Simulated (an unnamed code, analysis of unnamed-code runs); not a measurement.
# The vacancy V_F in ScOF (P2_1/c) at charge 0, part 2 of 2

How does the lattice of ScOF (P2_1/c) respond to V_F at charge 0, and which states lie at the filling edge? The model is a cell of 48 host atoms with 1 F taken out.

unnamed code; plane-wave PAW DFT, r2SCAN; relaxation and single points of a defect supercell.

So far: Starting point; Relaxation, r2SCAN.

**2. Relaxation, r2SCAN (continued)**

Level of this step: plane-wave PAW DFT, r2SCAN; relaxation of all atoms of a defect supercell (unnamed code).

Step by step:

| step | energy less that of the first step (eV) | largest force component (eV/Å) |
| --- | --- | --- |
| 1 | 0.0000 | 2.0209 |
| 2 | -1.4139 | 0.9641 |
| 3 | -1.8603 | 0.0697 |
| 4 | -1.8673 | 0.0456 |
| 5 | -1.8685 | 0.0149 |
| 6 | -1.8686 | 0.0018 |

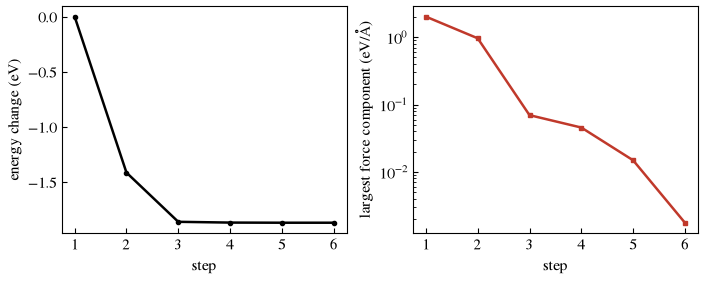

Energy and largest force along the relaxation.

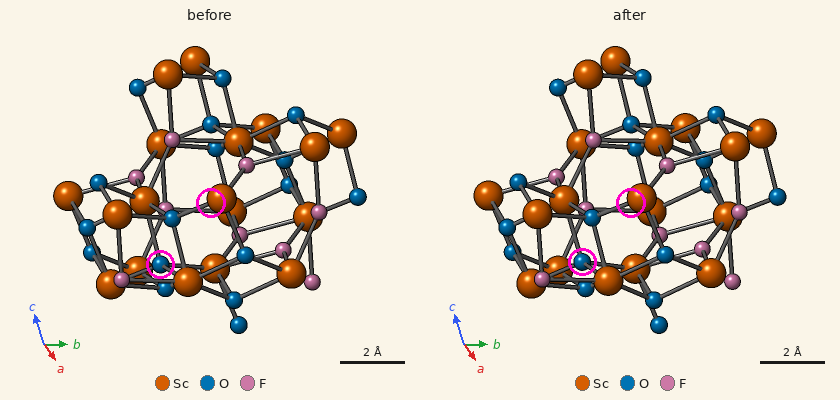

Before and after: the atoms that start within 5 Å of the centre. O21, which moves most, is ringed if it is among them. A ring with no atom in it marks the empty centre.

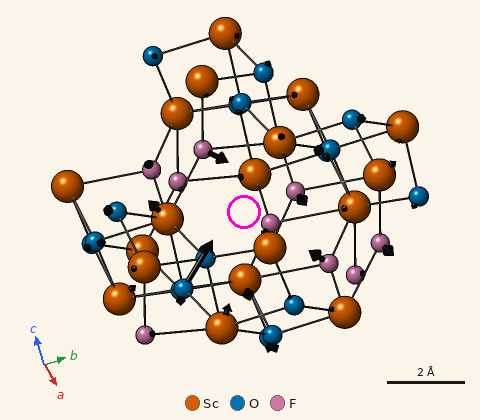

Displacements in the relaxation from the typed sites near the centre, exaggerated, the mean shift taken out; the longest in the cell stands for 0.09 Å. A ring marks the centre wherever it is empty.

The atoms that moved most (Å, from the sites as typed, ahead of the random displacement, the mean shift of all atoms taken out):

| atom | dx | dy | dz | length |
| --- | --- | --- | --- | --- |
| O21 | 0.084 | 0.002 | 0.020 | 0.086 |
| F43 | -0.003 | -0.016 | 0.039 | 0.042 |
| F36 | -0.019 | -0.024 | 0.026 | 0.040 |
| F33 | 0.025 | -0.020 | -0.021 | 0.038 |
| F46 | 0.004 | 0.019 | -0.031 | 0.037 |
| Sc1 | 0.009 | 0.015 | -0.024 | 0.030 |
| F40 | -0.013 | 0.019 | 0.018 | 0.030 |
| F39 | -0.008 | -0.020 | 0.019 | 0.029 |

The largest force component ends at 0.0018 eV/Å, within the tolerance of 0.01 eV/Å. The energy fell by 1.87 eV, counted from the randomly displaced start.

Neighbours of the ideal centre at the end:

| atom | distance (Å) |
| --- | --- |
| Sc11 | 2.133 |
| Sc14 | 2.222 |
| Sc1 | 2.293 |
| O21 | 2.471 |
| F43 | 2.537 |
| F46 | 2.698 |
| F39 | 2.746 |
| F45 | 2.750 |
| F37 | 2.786 |

**3. Single point on the relaxed structure**

This run also reports how far each state near the gap is spread, and the spin density at the nuclei.

Input file q0_M1.point/input.yaml:

```yaml
crystal:
  checkpoint: "../q0_M1.relax_smeared.run"
  host: checkpoint
basis:
  ecutwfc: 500
  xc_grid: 2
hamiltonian:
  xc: r2scan
kpoints:
  mp_grid: { grid: [1, 1, 1] }
magnetization:
  spin_polarized: true
  initial_magnetization: 1
  spin_locking: { lock_magnetization: hard }
scf:
  occupations: { method: fermi_dirac, width: 0.01 }
  max_iter: 80
output:
  forces: true
  eigenvalues: true
  charged_corrections:
    epsilon: [[3.33, 0.0, -0.09], [0.0, 4.06, 0.0], [-0.09, 0.0, 3.96]]
    static_epsilon: [[9.23, 0.0, -0.78], [0.0, 15.47, 0.0], [-0.78, 0.0, 14.34]]
    defect_position: [0.493348, 0.800899, 0.634863]
  eigenstates: { localisation: true }
  populations: true
  efg: {}
  band_densities: [{ bands: [v1, v1] }, { bands: [c1, c1] }]
  write_density: true
  write_potential: true
  volumetric_format: npy
checkpoint:
  read: "../q0_M1.relax_smeared.run"
  write: "../q0_M1.point.run"
  compress: false
  write_wavefunctions: false
  write_every: 100000
```

Run with:

```console
dft run input.yaml --threads 4 --pin off --max-ram 7536MiB --backend cpu --events-out ev --progress --plain --runs-dir out
```

Numbers of over 12 decimals in the logs are rounded to 6 here.

What it wrote:

```text
[...]
crystal.checkpoint: the structure is that of <dir>, a `relax` run, at its step 6: its result, under r2scan at a charge of 0 e; 47 atoms read, 0 with a starting moment; crystal.structure_sha256 for this input is
[...]
Crystal: 47 atoms, lattice volume = 548.882 Å³
Basis set: ecut = 500 eV, 13947 PW (Γ), exchange–correlation on 144×128×144 points (8 copies of the dense FFT grid, shifted against one another)
Bands: 236, of which v1, the nominal top of the filled ones, is band 189 counted from 1 (188 counted from 0)
Symmetry: 1 space group operations
[...]
k-points: 1
[...]
Stability of the state it starts from, as read at its close in the collinear treatment: not read, because the mixer in use, unlike msr1, does not test its closes by its own steps (another_mixer); its run was given moments
Starting moments: Σ|m| = 1 μB on 47 of 47 sites; this step starts from the density that it was given
[...]
SCF iter   1: F=—  HF=-55597.254970 eV  |F-HF|=—  |Δ(HF+E_count)|=         —  Δρ=1.01e-6 (↑1.01e-6 ↓8.99e-7)  dr2=3.16e-8  dr2_τ=2.23e-10  dr2_m=9.03e-11  M=1.000 μB ∫|m|=1.039 μB  β_m=1.20  ethr=2.65e-11  ⟨swp⟩=5.0  Hψ=1214  notcnv=0
[...]
SCF iter   2: F=-55597.254970 eV  HF=-55597.254970 eV  |F-HF|=7.68e-9  |Δ(HF+E_count)|=   3.45e-9  Δρ=6.69e-7 (↑6.50e-7 ↓6.69e-7)  dr2=1.55e-8  dr2_τ=9.74e-11  dr2_m=3.50e-12  M=1.000 μB ∫|m|=1.039 μB  ethr=8.39e-12  ⟨swp⟩=8.5  Hψ=2055  notcnv=0
SCF 1 converged in 2 iterations: F = -55597.254970 eV  dr2 = 1.55e-8
[...]
this state was not tested for a lower state beside it, because the mixer in use, unlike msr1, does not test its closes by its own steps (another_mixer; see scf.mixing.algorithm and scf.lower_state_search)
SCF converged after 2 iterations
Magnetization: 1.0000 μB (189.0000 up, 188.0000 down)
Absolute magnetization: 1.0413 μB (∫|ρ↑−ρ↓|, with the PAW one-centre terms)
[...]
Per-site moments (μB) at R_I (Å): [(0.063509, 0.851713), (0.00205501, 0.850089), (0.000566725, 0.851640), [... 44 left out ...]
Free energy (F): -55597.254970 eV
[...]
Internal energy: -55597.254970 eV  (E = F + TS)
E sigma→0 (E₀):  -55597.254970 eV
Fermi energy:    11.098005 (↑ 11.268189, ↓ 9.346507) eV
[...]
--- Forces (eV/Å), atoms counted from 1 ---
  atom   1  Sc     0.00093253    -0.00061370    -0.00007610
  atom   2  Sc    -0.00016596    -0.00007110    -0.00154788
  [... 8 atoms left out ...]
  atom  11  Sc    -0.00039976     0.00071399    -0.00068197
  [... 2 atoms left out ...]
  atom  14  Sc     0.00173600    -0.00073749     0.00053106
  [... 6 atoms left out ...]
  atom  21  O      0.00180075    -0.00010865     0.00060047
  [... 5 atoms left out ...]
  atom  27  O     -0.00048591     0.00110562     0.00056314
  [... 9 atoms left out ...]
  atom  37  F      0.00024033    -0.00024621    -0.00018598
  [... 1 atom left out ...]
  atom  39  F      0.00047004    -0.00053192     0.00039917
  [... 3 atoms left out ...]
  atom  43  F     -0.00055718    -0.00038795     0.00033694
  [... 1 atom left out ...]
  atom  45  F      0.00014900     0.00005209     0.00042330
  atom  46  F      0.00009983    -0.00012130    -0.00070358
  [... 1 atom left out ...]
  max |Σ_I F_I| component: 3.27e-3 eV/Å
--- PAW observables at the nuclei: V_zz in 10²¹ V/m², potentials from the cell's mean, atoms counted from 1 ---
  atom   1  Sc V_zz =    -2.694799   η = 0.7048   by run symmetry: allowed
            electrostatic potential = -2368.009476 V   contact ρ = 48501.858261 e/Å³   contact ρ_s (e/Å³): all electrons +0.317763, valence +0.432429
  [... 18 lines on atoms farther from the defect left out ...]
  atom  11  Sc V_zz =    +3.505085   η = 0.3168   by run symmetry: allowed
[...]
atom  14  Sc V_zz =    +3.550967   η = 0.4193   by run symmetry: allowed
[...]
atom  21  O  V_zz =    -1.106627   η = 0.8035   by run symmetry: allowed
[...]
atom  27  O  V_zz =    +0.782907   η = 0.1452   by run symmetry: allowed
[...]
atom  37  F  V_zz =    +3.557883   η = 0.9381   by run symmetry: allowed
[...]
atom  39  F  V_zz =    -3.492834   η = 0.9561   by run symmetry: allowed
[...]
atom  43  F  V_zz =    -4.050682   η = 0.8207   by run symmetry: allowed
[...]
atom  45  F  V_zz =    -3.725588   η = 0.8176   by run symmetry: allowed
[...]
atom  46  F  V_zz =    -3.430872   η = 0.9200   by run symmetry: allowed
[...]
--- Band table (eV) ---
[...]
--- Löwdin populations: 47 sites ---
  site symbol       q [e]    m [muB]
     0     Sc      9.7895     0.2142
     1     Sc      9.6767     0.0041
  [... 8 atoms left out ...]
    10     Sc      9.8276     0.3166
  [... 2 atoms left out ...]
    13     Sc      9.8062     0.2489
  [... 6 atoms left out ...]
    20      O      6.7410     0.0028
  [... 5 atoms left out ...]
    26      O      6.7421     0.0002
  [... 9 atoms left out ...]
    36      F      7.5208     0.0055
  [... 1 atom left out ...]
    38      F      7.5201     0.0033
  [... 3 atoms left out ...]
    42      F      7.5129     0.0046
  [... 1 atom left out ...]
    44      F      7.5196     0.0053
    45      F      7.5190     0.0066
  [... 1 atom left out ...]
  spilling = 0.002953 (of n_electrons = 377.000000)
--- Band densities, each state counted as filled ---
  window                                       electrons  max residual (eV)  cut levels
  bands: [v1, v1]                    1.000000 + 1.000000             9.5e-5           0
  bands: [c1, c1]                    1.000000 + 1.000000             3.1e-5           0
```

Elapsed: 14 s, on 4 threads of Intel Xeon Platinum 8488C (Sapphire Rapids), shared host; peak memory 1.5 GiB; 52 s of CPU time.

From eigenstates.tsv, first k-point; energies on the run's zero. The participation number counts the atoms that a state is spread over, of 47; bands count from 0.

| spin | band | energy (eV) | occupation | participation | largest share on | share |
| --- | --- | --- | --- | --- | --- | --- |
| down | 182 | 6.766 | 1.00 | 19.1 | O29 | 0.08 |
| down | 183 | 6.781 | 1.00 | 20.6 | O24 | 0.07 |
| down | 184 | 6.849 | 1.00 | 14.7 | O27 | 0.10 |
| down | 185 | 6.859 | 1.00 | 14.8 | O21 | 0.10 |
| down | 186 | 6.926 | 1.00 | 16.6 | O31 | 0.09 |
| down | 187 | 6.932 | 1.00 | 16.8 | O23 | 0.10 |
| down | 188 | 11.757 | 0.00 | 9.4 | Sc11 | 0.20 |
| down | 189 | 12.129 | 0.00 | 16.2 | Sc5 | 0.11 |
| down | 190 | 12.149 | 0.00 | 18.3 | Sc13 | 0.10 |
| down | 191 | 12.184 | 0.00 | 20.6 | Sc10 | 0.09 |
| down | 192 | 12.347 | 0.00 | 23.3 | Sc7 | 0.08 |
| up | 183 | 6.774 | 1.00 | 20.4 | O28 | 0.07 |
| up | 184 | 6.842 | 1.00 | 14.7 | O19 | 0.09 |
| up | 185 | 6.854 | 1.00 | 14.7 | O30 | 0.10 |
| up | 186 | 6.921 | 1.00 | 16.5 | O31 | 0.09 |
| up | 187 | 6.928 | 1.00 | 16.6 | O23 | 0.10 |
| up | 188 | 10.439 | 1.00 | 7.1 | Sc11 | 0.26 |
| up | 189 | 12.100 | 0.00 | 20.2 | Sc14 | 0.11 |
| up | 190 | 12.110 | 0.00 | 22.1 | Sc4 | 0.07 |
| up | 191 | 12.162 | 0.00 | 20.2 | Sc2 | 0.09 |
| up | 192 | 12.307 | 0.00 | 21.6 | Sc11 | 0.09 |
| up | 193 | 12.358 | 0.00 | 16.0 | Sc14 | 0.13 |

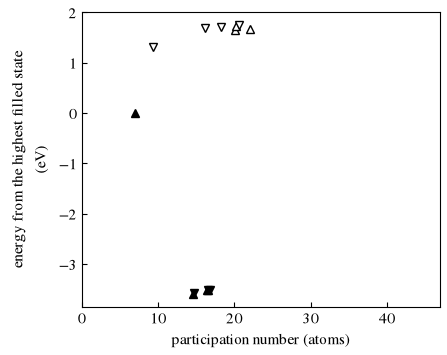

States next to the filling edge at the first k-point: energy against spread. Filled marks are occupied, open marks empty; triangles up and down are the spins.

Under r2SCAN at the zone centre alone, the highest filled state is spin up, spread over 7 of 47 atoms, and the lowest empty one, 1.32 eV above it, is spin down, spread over 9 of 47 atoms.

Löwdin populations of the atoms near the centre, and their excess over far atoms of the same element, which can also hold differences between inequivalent host sites (the log counts sites from 0):

| atom | distance from the centre (Å) | electrons | excess |
| --- | --- | --- | --- |
| Sc11 | 2.13 | 9.828 | 0.150 |
| Sc14 | 2.22 | 9.806 | 0.129 |
| Sc1 | 2.29 | 9.790 | 0.112 |
| O21 | 2.47 | 6.741 | 0.001 |
| F43 | 2.54 | 7.513 | -0.008 |
| F46 | 2.70 | 7.519 | -0.002 |
| F39 | 2.75 | 7.520 | -0.001 |
| F45 | 2.75 | 7.520 | -0.001 |

The largest moments in the atoms' spheres: Sc11 0.09, Sc14 0.07, Sc1 0.06, F46 0.01, O21 0.01, F43 0.01 μB.

Contact couplings A = (2/3) μ0 ge μB gN μN ρs / (2S h), for each element's most abundant magnetic isotope:

| atom | isotope | distance from the centre (Å) | contact spin density (e/Å³) | A (MHz) |
| --- | --- | --- | --- | --- |
| Sc11 | 45Sc | 2.13 | 0.901 | 145.2 |
| F46 | 19F | 2.70 | 0.179 | 111.7 |
| F45 | 19F | 2.75 | 0.171 | 106.7 |
| Sc14 | 45Sc | 2.22 | 0.554 | 89.3 |
| F43 | 19F | 2.54 | 0.139 | 86.9 |
| F39 | 19F | 2.75 | 0.127 | 79.3 |
| F37 | 19F | 2.79 | 0.119 | 74.2 |
| Sc1 | 45Sc | 2.29 | 0.318 | 51.2 |
| F33 | 19F | 5.14 | 0.0560 | 34.9 |
| Sc5 | 45Sc | 4.11 | 0.110 | 17.8 |

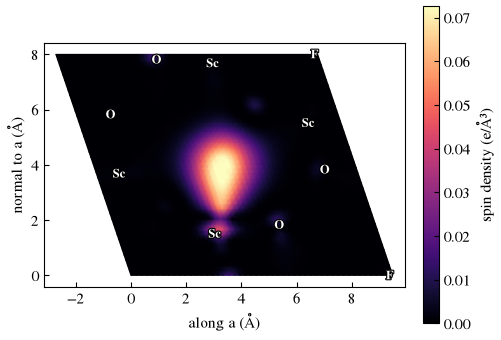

Spin density in the ab plane at fractional z = 0.635, through the centre, with atoms of Sc and O and F within 0.45 Å of it.

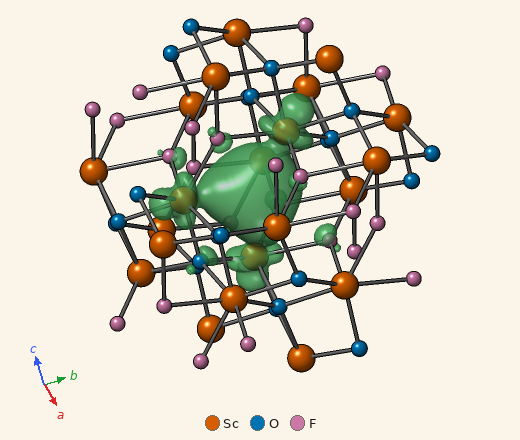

Surface of spin density = 0.016 e/Å³, which holds about 70 % of the integral of its size. Atoms within 5.5 Å of the centre are drawn.

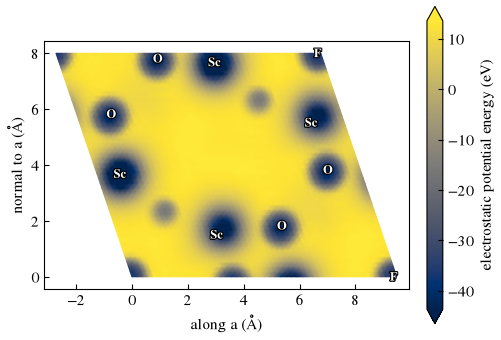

Electrostatic potential energy in the ab plane at fractional z = 0.635, through the centre, with atoms of Sc and O and F within 0.45 Å of it. With pseudopotentials it is smooth inside the atoms' cores, unlike the true potential.

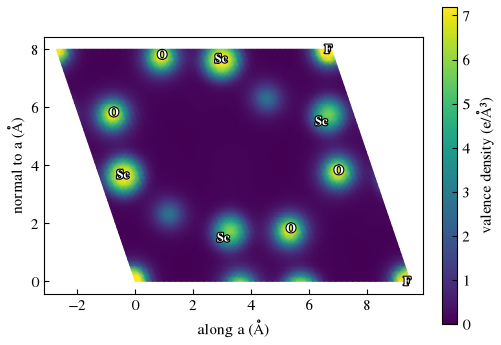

Valence density in the ab plane at fractional z = 0.635, through the centre, with atoms of Sc and O and F within 0.45 Å of it. It is the smooth field of the valence electrons, not physical close to the nuclei.

From the caveats of place-levels on the r2SCAN run of this state at the zone centre alone, each cut to its opening words:

- charge 0 (1 μB): its only k-point is the zone centre, where a defect's energies can be off by tenths of an eV or more
- charge 0 (1 μB): flagged: stability check not made

**4. Outcome**

- charge: 0
- total moment: 1.00 μB, locked in the input
- energy gained in the first finished relaxation of this state as set up: 1.87 eV, from the randomly displaced start
- largest displacement from the ideal sites: 0.09 Å
- atoms nearest to the centre: Sc 2.13, Sc 2.22, Sc 2.29, O 2.47, F 2.54, F 2.70, F 2.75, F 2.75 Å
- highest filled state at the first k-point: spin up, spread over 7 of 47 atoms
- lowest empty state at the first k-point: 1.32 eV above it, spin down, spread over 9 of 47 atoms
- largest contact hyperfine coupling: 145 MHz (45Sc, Sc11)

What this shows: At charge 0 the cell relaxes by 1.87 eV from its start (a figure that depends in part on that start) in its first finished relaxation; after the last one (r2SCAN) atoms stand up to 0.09 Å from the ideal sites; at the first k-point the highest filled state is spread over 7 of 47 atoms and the lowest empty one lies 1.32 eV above it. place-levels (r2SCAN) holds charge 0 at 1 μB. The energy fell by 1.869 eV from the randomly displaced start; against the sites as typed, O21 ends farthest off, by 0.09 Å, once the mean shift is taken out. What this leaves open: sampling at the zone centre alone can move energies of charged and open-shell states by tenths of an eV or more in cells of this size; the images are only 8.4 Å apart; r2SCAN makes the gap too small and tends to spread out bound carriers.

[Logs are printed without paths, hosts, clocks, repeated set-up lines and the standing remarks that a program may print on its own settings, such as how far it seeks lower states.]

[Hosts, paths, dates, database ids (printed as entryN), source tags and the programs' standing remarks are cut or masked in the printed files.]

[A defect's name tells the site on which it was built; relaxed atoms can leave that site.]

[For some hosts the program warned that the k-mesh of the response run may be too coarse for force constants and the static dielectric constant; such warnings are not shown here.]
